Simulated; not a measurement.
# C₈H₈: a spread of methods and bases

Aim: run C₈H₈ under a spread of inputs, and see what each costs and gives.

Method: the settings change from run to run; program: unnamed code, Gaussian basis.

**1. The relaxed structure**

An earlier PBE0-D4 in a triple-zeta def2 set relaxation fixed the geometry.

16 atoms, charge 0, spin multiplicity 1.

Atoms are counted from 1 here; the program's logs count them from 0.

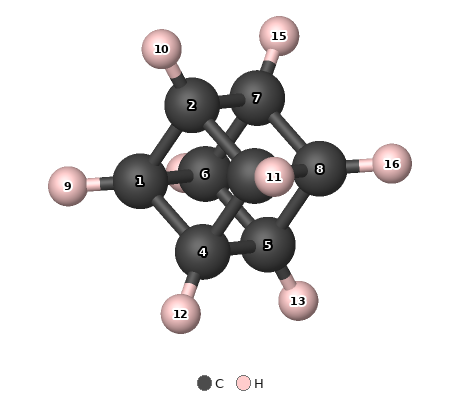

The geometry (carbon dark grey, hydrogen pink); atoms are numbered from 1 in the order of the file.

**2. PBE-QIDH/6-31++G****

in.yaml reads:

```yaml
crystal:
  periodic: [false, false, false]
  atoms:
    - {symbol: C, position_ang: [0.161131, -0.047713, -1.336241]}
    - {symbol: C, position_ang: [-0.652160, -1.075058, -0.492550]}
    - {symbol: C, position_ang: [0.499694, -1.125855, 0.555945]}
    - {symbol: C, position_ang: [1.312989, -0.098514, -0.287748]}
    - {symbol: C, position_ang: [0.649300, 1.072241, 0.498092]}
    - {symbol: C, position_ang: [-0.502553, 1.123046, -0.550405]}
    - {symbol: C, position_ang: [-1.315853, 0.095702, 0.293279]}
    - {symbol: C, position_ang: [-0.164000, 0.044902, 1.341779]}
    - {symbol: H, position_ang: [0.292226, -0.085058, -2.416138]}
    - {symbol: H, position_ang: [-1.176959, -1.940948, -0.892022]}
    - {symbol: H, position_ang: [0.903839, -2.032714, 1.002074]}
    - {symbol: H, position_ang: [2.373052, -0.176833, -0.522038]}
    - {symbol: H, position_ang: [1.174098, 1.938133, 0.897561]}
    - {symbol: H, position_ang: [-0.906692, 2.029906, -0.996536]}
    - {symbol: H, position_ang: [-2.375915, 0.174014, 0.527574]}
    - {symbol: H, position_ang: [-0.295098, 0.082249, 2.421675]}
basis:
  gaussian: {orbitals: "6-31++G**"}
hamiltonian: {xc: {name: PBE-QIDH}}
output: {forces: true}
```

The run is started by

```
$ dft run in.yaml --threads 2 --pin off --events-out ev --progress --plain --max-ram 32768MiB --backend cpu
```

Standard output (excerpt; [...] marks lines left out):

```text
Functional definition: PBE-QIDH
  name "PBE-QIDH"
  cite "Brémond, Sancho-García, Pérez-Jiménez & Adamo, J. Chem. Phys. 141, 031101 (2014) doi:10.1063/1.4890314"
  cite "Perdew, Burke & Ernzerhof, Phys. Rev. Lett. 77, 3865 (1996) doi:10.1103/PhysRevLett.77.3865"
[...]
1813 factors; integrals over basis functions are off by at most 5.6e-4 eV
[...]
mean field -8397.35362406 eV, -308.5970537536 hartree, gradient 4.3e-6 eV, S^2 0.000000; 0 other end points of the search recorded, 0 dependent functions left out
8 core orbitals not correlated: weight in the atoms' cores, before any rotation towards them, 1.000 or more for the frozen orbitals, at most 0.000 for the correlated occupied ones
reference -8397.35365221 eV, -308.5970547880 hartree; 20, 20 occupied and 172, 172 virtual orbitals, 1813 factors
second order -33.23552452 eV of doubles, -0.00000000 eV of singles
[...]
Total energy: -8408.43216039 eV, -309.0041824542 hartree
Atom 0 at     0.161131    -0.047713    -1.336241 Å, force     0.001108    -0.000328    -0.009048 eV/Å
Atom 1 at    -0.652160    -1.075058    -0.492550 Å, force    -0.004381    -0.007197    -0.003400 eV/Å
Atom 2 at     0.499694    -1.125855     0.555945 Å, force     0.003316    -0.007615     0.003726 eV/Å
Atom 3 at     1.312989    -0.098514    -0.287748 Å, force     0.008829    -0.000672    -0.001854 eV/Å
Atom 4 at     0.649300     1.072241     0.498092 Å, force     0.004326     0.007327     0.003285 eV/Å
Atom 5 at    -0.502553     1.123046    -0.550405 Å, force    -0.003377     0.007541    -0.003751 eV/Å
Atom 6 at    -1.315853     0.095702     0.293279 Å, force    -0.008802     0.000639     0.002031 eV/Å
Atom 7 at    -0.164000     0.044902     1.341779 Å, force    -0.000986     0.000277     0.008998 eV/Å
Atom 8 at     0.292226    -0.085058    -2.416138 Å, force    -0.009685     0.002762     0.079975 eV/Å
Atom 9 at    -1.176959    -1.940948    -0.892022 Å, force     0.038846     0.064123     0.029583 eV/Å
Atom 10 at     0.903839    -2.032714     1.002074 Å, force    -0.029914     0.067158    -0.033029 eV/Å
Atom 11 at     2.373052    -0.176833    -0.522038 Å, force    -0.078533     0.005812     0.017337 eV/Å
Atom 12 at     1.174098     1.938133     0.897561 Å, force    -0.038838    -0.064133    -0.029568 eV/Å
Atom 13 at    -0.906692     2.029906    -0.996536 Å, force     0.029895    -0.067142     0.033034 eV/Å
Atom 14 at    -2.375915     0.174014     0.527574 Å, force     0.078513    -0.005785    -0.017361 eV/Å
Atom 15 at    -0.295098     0.082249     2.421675 Å, force     0.009682    -0.002768    -0.079959 eV/Å
Dipole moment:     0.000000     0.000000     0.000000 e Å
```

It took 26 s on 2 threads of AMD EPYC 7R13, shared host; peak memory 0.79 GiB.

Largest force 0.081 eV/Å, dipole 0.00 D.

**3. r2SCAN/STO-3G**

Set apart from the defaults: density fitting with cc-pVTZ-jkfit, a grid of angular degree 23, a point charge of -1.00 e beside it, high accuracy.

Edit in.yaml of step 2 so:

```diff
@@ -20,4 +20,4 @@
 basis:
-  gaussian: {orbitals: "6-31++G**"}
-hamiltonian: {xc: {name: PBE-QIDH}}
-output: {forces: true}
+  gaussian: {orbitals: STO-3G, fitting: {mean_field: cc-pVTZ-jkfit}, final_grid: {core_spheres: 8, valence_spheres: 7, degree: 23}, point_charges: [{charge: -1.00, position_ang: [6.649, 0.574, 0.271]}]}
+hamiltonian: {xc: {name: r2SCAN}}
+accuracy: high
```

Launched as before.

Standard output:

```text
Functional definition: r2SCAN
  name "r2SCAN"
  cite "Furness, Kaplan, Ning, Perdew & Sun, J. Phys. Chem. Lett. 11, 8208 (2020) doi:10.1021/acs.jpclett.0c02405"
  cite "Furness, Kaplan, Ning, Perdew & Sun, J. Phys. Chem. Lett. 11, 9248 (2020) doi:10.1021/acs.jpclett.0c03077"
  parent r2scan
  parameter k0 = 0.174
  parameter k1 = 0.065
  parameter a1 = 4.9479
  exchange = r2scan_x(k0 = k0, k1 = k1, a1 = a1)
  correlation = r2scan_c
872 factors; integrals over basis functions are off by at most 7.9e-4 eV
mean field evaluation 1: about -8316.3775 eV, gradient 6.3e0 eV
mean field evaluation 2: about -8316.4373 eV, gradient 4.1e0 eV
mean field evaluation 4: about -8316.4901 eV, gradient 2.5e-1 eV
mean field evaluation 8: about -8316.4689 eV, gradient 1.2e-3 eV
mean field evaluation 16: about -8316.4689 eV, gradient 1.7e-8 eV
mean field -8316.46885011 eV, -305.6245931364 hartree, gradient 1.7e-8 eV, S^2 0.000000; 0 other end points of the search recorded, 0 dependent functions left out
reference -8316.46885078 eV, -305.6245931612 hartree; 28, 28 occupied and 20, 20 virtual orbitals, 872 factors
Total energy: -8316.46885078 eV, -305.6245931612 hartree
```

Run time: 1.1 s. Hardware: 2 threads of AMD EPYC 7R13, shared host.

**4. PBE0/def2-TZVP**

Set apart from the defaults: atoms shaken by 0.08 Å, D3(BJ) dispersion, relativity set to none.

in.yaml reads:

```yaml
crystal:
  periodic: [false, false, false]
  atoms:
    - {symbol: C, position_ang: [0.206714, -0.016976, -1.377669]}
    - {symbol: C, position_ang: [-0.746497, -1.140204, -0.502522]}
    - {symbol: C, position_ang: [0.505717, -1.191484, 0.608445]}
    - {symbol: C, position_ang: [1.200026, -0.062549, -0.292074]}
    - {symbol: C, position_ang: [0.634988, 1.065413, 0.585083]}
    - {symbol: C, position_ang: [-0.556986, 1.238214, -0.472226]}
    - {symbol: C, position_ang: [-1.382994, 0.106435, 0.154167]}
    - {symbol: C, position_ang: [-0.179672, 0.102993, 1.308991]}
    - {symbol: H, position_ang: [0.177619, -0.020165, -2.480939]}
    - {symbol: H, position_ang: [-1.030473, -1.770623, -0.869043]}
    - {symbol: H, position_ang: [0.976654, -2.074093, 0.954704]}
    - {symbol: H, position_ang: [2.469947, -0.112498, -0.583841]}
    - {symbol: H, position_ang: [1.288772, 1.956151, 1.033703]}
    - {symbol: H, position_ang: [-0.938170, 2.042505, -0.913922]}
    - {symbol: H, position_ang: [-2.359182, 0.071747, 0.522282]}
    - {symbol: H, position_ang: [-0.244084, 0.061601, 2.419666]}
basis:
  gaussian: {orbitals: def2-TZVP}
hamiltonian: {xc: {name: PBE0}, dispersion: d3bj, pseudopotentials: {relativity: none}}
output: {forces: true}
```

The run is started by

```
$ dft run in.yaml --threads 2 --pin off --events-out ev --progress --plain --max-ram 32768MiB --backend cuda --devices 0, --max-vram 18GiB
```

Standard output (excerpt; [...] marks lines left out):

```text
Functional definition: PBE0
  name "PBE0"
  cite "Adamo & Barone, J. Chem. Phys. 110, 6158 (1999) doi:10.1063/1.478522"
  cite "Perdew, Burke & Ernzerhof, Phys. Rev. Lett. 77, 3865 (1996) doi:10.1103/PhysRevLett.77.3865"
  parent pbe
[...]
1792 factors; their error is unknown
[...]
mean field -8408.46579672 eV, -309.0054185666 hartree, gradient 7.6e-5 eV, S^2 0.000000; 0 other end points of the search recorded, 0 dependent functions left out
[...]
reference -8408.46583346 eV, -309.0054199169 hartree; 28, 28 occupied and 268, 268 virtual orbitals, 1792 factors
Total energy: -8408.84239660 eV, -309.0192583569 hartree
Atom 0 at     0.206714    -0.016976    -1.377669 Å, force    -4.045175     0.350290     1.095033 eV/Å
Atom 1 at    -0.746497    -1.140204    -0.502522 Å, force    13.319373    24.140624    12.176418 eV/Å
[...]
Atom 6 at    -1.382994     0.106435     0.154167 Å, force     2.828153    -0.924713     2.956737 eV/Å
Atom 7 at    -0.179672     0.102993     1.308991 Å, force    -1.536720    -3.783643     2.137203 eV/Å
Atom 8 at     0.177619    -0.020165    -2.480939 Å, force     0.747342     0.001354     0.624691 eV/Å
Atom 9 at    -1.030473    -1.770623    -0.869043 Å, force   -10.653899   -21.965710   -12.608562 eV/Å
Atom 10 at     0.976654    -2.074093     0.954704 Å, force     0.342683    -0.699133     0.695969 eV/Å
Atom 11 at     2.469947    -0.112498    -0.583841 Å, force    -3.535085     0.140605     0.922259 eV/Å
Atom 12 at     1.288772     1.956151     1.033703 Å, force    -1.523902    -2.017555    -0.894486 eV/Å
Atom 13 at    -0.938170     2.042505    -0.913922 Å, force    -1.453914     3.574975    -1.698595 eV/Å
Atom 14 at    -2.359182     0.071747     0.522282 Å, force    -1.792295     0.508638     0.259664 eV/Å
Atom 15 at    -0.244084     0.061601     2.419666 Å, force    -0.607269     0.377144    -0.685233 eV/Å
Dipole moment:    -0.090042    -0.011947    -0.016593 e Å
```

Run time: 5 s. Hardware: 1 × H100 (card shared with other runs) with 2 threads of AMD EPYC 7R13, shared host; peak host memory 0.9 GiB.

Largest force 30.140 eV/Å, dipole 0.44 D.

**5. PBE0-DH/STO-3G**

Set apart from the defaults: the search for lower states set to light.

in.yaml reads:

```yaml
crystal:
  periodic: [false, false, false]
  atoms:
    - {symbol: C, position_ang: [0.161131, -0.047713, -1.336241]}
    - {symbol: C, position_ang: [-0.652160, -1.075058, -0.492550]}
    - {symbol: C, position_ang: [0.499694, -1.125855, 0.555945]}
    - {symbol: C, position_ang: [1.312989, -0.098514, -0.287748]}
    - {symbol: C, position_ang: [0.649300, 1.072241, 0.498092]}
    - {symbol: C, position_ang: [-0.502553, 1.123046, -0.550405]}
    - {symbol: C, position_ang: [-1.315853, 0.095702, 0.293279]}
    - {symbol: C, position_ang: [-0.164000, 0.044902, 1.341779]}
    - {symbol: H, position_ang: [0.292226, -0.085058, -2.416138]}
    - {symbol: H, position_ang: [-1.176959, -1.940948, -0.892022]}
    - {symbol: H, position_ang: [0.903839, -2.032714, 1.002074]}
    - {symbol: H, position_ang: [2.373052, -0.176833, -0.522038]}
    - {symbol: H, position_ang: [1.174098, 1.938133, 0.897561]}
    - {symbol: H, position_ang: [-0.906692, 2.029906, -0.996536]}
    - {symbol: H, position_ang: [-2.375915, 0.174014, 0.527574]}
    - {symbol: H, position_ang: [-0.295098, 0.082249, 2.421675]}
basis:
  gaussian: {orbitals: STO-3G}
hamiltonian: {xc: {name: PBE0-DH}}
scf: {lower_state_search: light}
```

The run is started by

```
$ dft run in.yaml --threads 2 --pin off --events-out ev --progress --plain --max-ram 32768MiB --backend cpu
```

Standard output (excerpt; [...] marks lines left out):

```text
Functional definition: PBE0-DH
  name "PBE0-DH"
  cite "Brémond & Adamo, J. Chem. Phys. 135, 024106 (2011) doi:10.1063/1.3604569"
  cite "Perdew, Burke & Ernzerhof, Phys. Rev. Lett. 77, 3865 (1996) doi:10.1103/PhysRevLett.77.3865"
[...]
711 factors; integrals over basis functions are off by at most 2.8e-5 eV
[...]
mean field -8307.94355521 eV, -305.3112943277 hartree, gradient 8.9e-7 eV, S^2 0.000000; 0 other end points of the search recorded, 0 dependent functions left out
8 core orbitals not correlated: weight in the atoms' cores, before any rotation towards them, 1.000 or more for the frozen orbitals, at most 0.000 for the correlated occupied ones
reference -8307.94356967 eV, -305.3112948589 hartree; 20, 20 occupied and 20, 20 virtual orbitals, 711 factors
second order -14.36878292 eV of doubles, -0.00000000 eV of singles
Total energy: -8309.73966753 eV, -305.3773002380 hartree
```

Wall time 1.7 s (2 threads of AMD EPYC 7R13, shared host).

**6. SVWN5/ANO-RCC-VTZP**

This run has finite nuclei, high accuracy, the search for lower states set to full.

Edit in.yaml of step 5 so:

```diff
@@ -20,4 +20,6 @@
 basis:
-  gaussian: {orbitals: STO-3G}
-hamiltonian: {xc: {name: PBE0-DH}}
-scf: {lower_state_search: light}
+  gaussian: {orbitals: ANO-RCC-VTZP, nuclear_model: gaussian}
+hamiltonian: {xc: {name: SVWN5}}
+accuracy: high
+scf: {lower_state_search: full}
+output: {forces: true}
```

The run is started by

```
$ dft run in.yaml --threads 2 --pin off --events-out ev --progress --plain --max-ram 32768MiB --backend cuda --devices 0, --max-vram 18GiB
```

Standard output (excerpt; [...] marks lines left out):

```text
Functional definition: SVWN5
  name "SVWN5"
  cite "Dirac, Proc. Camb. Phil. Soc. 26, 376 (1930) doi:10.1017/S0305004100016108"
  cite "Slater, Phys. Rev. 81, 385 (1951) doi:10.1103/PhysRev.81.385"
  cite "Vosko, Wilk & Nusair, Can. J. Phys. 58, 1200 (1980) doi:10.1139/p80-159"
[...]
6643 factors; integrals over basis functions are off by at most 2.9e-9 eV
[...]
mean field -8350.40676916 eV, -306.8717886578 hartree, gradient 6.7e-8 eV, S^2 0.000000; 0 other end points of the search recorded, 0 dependent functions left out
[...]
reference -8350.40677756 eV, -306.8717889662 hartree; 28, 28 occupied and 324, 324 virtual orbitals, 6643 factors
Total energy: -8350.40677756 eV, -306.8717889662 hartree
Relativity: scalar
Atom 0 at     0.161131    -0.047713    -1.336241 Å, force    -0.048844     0.013908     0.402531 eV/Å
[...]
Atom 6 at    -1.315853     0.095702     0.293279 Å, force     0.395215    -0.029209    -0.087261 eV/Å
Atom 7 at    -0.164000     0.044902     1.341779 Å, force     0.048981    -0.013954    -0.402577 eV/Å
Atom 8 at     0.292226    -0.085058    -2.416138 Å, force     0.033009    -0.009401    -0.271755 eV/Å
Atom 9 at    -1.176959    -1.940948    -0.892022 Å, force    -0.132082    -0.217905    -0.100526 eV/Å
Atom 10 at     0.903839    -2.032714     1.002074 Å, force     0.101719    -0.228211     0.112279 eV/Å
Atom 11 at     2.373052    -0.176833    -0.522038 Å, force     0.266739    -0.019699    -0.058973 eV/Å
Atom 12 at     1.174098     1.938133     0.897561 Å, force     0.132091     0.217895     0.100542 eV/Å
Atom 13 at    -0.906692     2.029906    -0.996536 Å, force    -0.101731     0.228229    -0.112274 eV/Å
Atom 14 at    -2.375915     0.174014     0.527574 Å, force    -0.266758     0.019720     0.058950 eV/Å
Atom 15 at    -0.295098     0.082249     2.421675 Å, force    -0.033017     0.009396     0.271770 eV/Å
Dipole moment:     0.000000     0.000000     0.000000 e Å
```

It took 83 s on 1 × H100 (card shared with other runs) with 2 threads of AMD EPYC 7R13, shared host; peak host memory 2.1 GiB.

Largest force 0.406 eV/Å, dipole 0.00 D.

**7. B3LYP/cc-pVDZ**

Options: D3(BJ) dispersion.

Edit in.yaml of step 6 so:

```diff
@@ -20,6 +20,4 @@
 basis:
-  gaussian: {orbitals: ANO-RCC-VTZP, nuclear_model: gaussian}
-hamiltonian: {xc: {name: SVWN5}}
-accuracy: high
-scf: {lower_state_search: full}
+  gaussian: {orbitals: cc-pVDZ}
+hamiltonian: {xc: {name: B3LYP}, dispersion: d3bj}
 output: {forces: true}
```

The run is started by

```
$ dft run in.yaml --threads 2 --pin off --events-out ev --progress --plain --max-ram 32768MiB --backend cpu
```

Standard output (excerpt; [...] marks lines left out):

```text
Functional definition: B3LYP
  name "B3LYP"
  cite "Stephens, Devlin, Chabalowski & Frisch, J. Phys. Chem. 98, 11623 (1994) doi:10.1021/j100096a001"
  cite "Becke, Phys. Rev. A 38, 3098 (1988) doi:10.1103/PhysRevA.38.3098"
  cite "Lee, Yang & Parr, Phys. Rev. B 37, 785 (1988) doi:10.1103/PhysRevB.37.785"
  cite "Vosko, Wilk & Nusair, Can. J. Phys. 58, 1200 (1980) doi:10.1139/p80-159"
[...]
1400 factors; integrals over basis functions are off by at most 1.1e-3 eV
[...]
mean field -8421.29655737 eV, -309.4769403235 hartree, gradient 5.3e-5 eV, S^2 0.000000; 0 other end points of the search recorded, 0 dependent functions left out
[...]
reference -8421.29679422 eV, -309.4769490274 hartree; 28, 28 occupied and 124, 124 virtual orbitals, 1400 factors
Total energy: -8422.05878832 eV, -309.5049517942 hartree
[...]
Atom 6 at    -1.315853     0.095702     0.293279 Å, force    -0.303055     0.022377     0.067078 eV/Å
Atom 7 at    -0.164000     0.044902     1.341779 Å, force    -0.037367     0.010643     0.308760 eV/Å
Atom 8 at     0.292226    -0.085058    -2.416138 Å, force     0.036910    -0.010512    -0.303864 eV/Å
Atom 9 at    -1.176959    -1.940948    -0.892022 Å, force    -0.147688    -0.243651    -0.112404 eV/Å
Atom 10 at     0.903839    -2.032714     1.002074 Å, force     0.113737    -0.255175     0.125544 eV/Å
Atom 11 at     2.373052    -0.176833    -0.522038 Å, force     0.298258    -0.022026    -0.065941 eV/Å
Atom 12 at     1.174098     1.938133     0.897561 Å, force     0.147697     0.243640     0.112421 eV/Å
Atom 13 at    -0.906692     2.029906    -0.996536 Å, force    -0.113750     0.255194    -0.125539 eV/Å
Atom 14 at    -2.375915     0.174014     0.527574 Å, force    -0.298278     0.022050     0.065916 eV/Å
Atom 15 at    -0.295098     0.082249     2.421675 Å, force    -0.036918     0.010507     0.303880 eV/Å
Dipole moment:    -0.000000     0.000000    -0.000000 e Å
```

Wall time 6 s (2 threads of AMD EPYC 7R13, shared host).

Largest force 0.311 eV/Å, dipole 0.00 D.

**8. PBEsol/def2-TZVPD**

Options: high accuracy.

Edit in.yaml of step 7 so:

```diff
@@ -20,4 +20,5 @@
 basis:
-  gaussian: {orbitals: cc-pVDZ}
-hamiltonian: {xc: {name: B3LYP}, dispersion: d3bj}
+  gaussian: {orbitals: def2-TZVPD}
+hamiltonian: {xc: {name: PBEsol}}
+accuracy: high
 output: {forces: true}
```

The run is started by

```
$ dft run in.yaml --threads 2 --pin off --events-out ev --progress --plain --max-ram 32768MiB --backend cuda --devices 0, --max-vram 18GiB
```

Standard output (excerpt; [...] marks lines left out):

```text
Functional definition: PBEsol
  name "PBEsol"
  cite "Perdew et al., Phys. Rev. Lett. 100, 136406 (2008) doi:10.1103/PhysRevLett.100.136406"
  cite "Perdew, Burke & Ernzerhof, Phys. Rev. Lett. 77, 3865 (1996) doi:10.1103/PhysRevLett.77.3865"
  parent pbesol
[...]
5930 factors; integrals over basis functions are off by at most 3.5e-9 eV
[...]
mean field -8377.11742111 eV, -307.8533870115 hartree, gradient 6.3e-8 eV, S^2 0.000000; 0 other end points of the search recorded, 1 dependent functions left out
[...]
reference -8377.11742656 eV, -307.8533872120 hartree; 28, 28 occupied and 339, 339 virtual orbitals, 5930 factors
Total energy: -8377.11742656 eV, -307.8533872120 hartree
Atom 0 at     0.161131    -0.047713    -1.336241 Å, force    -0.009252     0.002630     0.076412 eV/Å
Atom 1 at    -0.652160    -1.075058    -0.492550 Å, force     0.037140     0.061328     0.028213 eV/Å
[...]
Atom 6 at    -1.315853     0.095702     0.293279 Å, force     0.075084    -0.005557    -0.016507 eV/Å
Atom 7 at    -0.164000     0.044902     1.341779 Å, force     0.009386    -0.002677    -0.076458 eV/Å
Atom 8 at     0.292226    -0.085058    -2.416138 Å, force     0.043856    -0.012491    -0.361096 eV/Å
Atom 9 at    -1.176959    -1.940948    -0.892022 Å, force    -0.175500    -0.289541    -0.133576 eV/Å
Atom 10 at     0.903839    -2.032714     1.002074 Å, force     0.135154    -0.303237     0.149188 eV/Å
Atom 11 at     2.373052    -0.176833    -0.522038 Å, force     0.354439    -0.026178    -0.078356 eV/Å
Atom 12 at     1.174098     1.938133     0.897561 Å, force     0.175508     0.289532     0.133591 eV/Å
Atom 13 at    -0.906692     2.029906    -0.996536 Å, force    -0.135167     0.303255    -0.149183 eV/Å
Atom 14 at    -2.375915     0.174014     0.527574 Å, force    -0.354458     0.026199     0.078334 eV/Å
Atom 15 at    -0.295098     0.082249     2.421675 Å, force    -0.043863     0.012486     0.361112 eV/Å
Dipole moment:     0.000000     0.000000     0.000000 e Å
```

It took 15 s on 1 × H100 (card shared with other runs) with 2 threads of AMD EPYC 7R13, shared host; peak host memory 1.5 GiB.

Largest force 0.364 eV/Å, dipole 0.00 D.

(Part 1 of 2 ends here.)
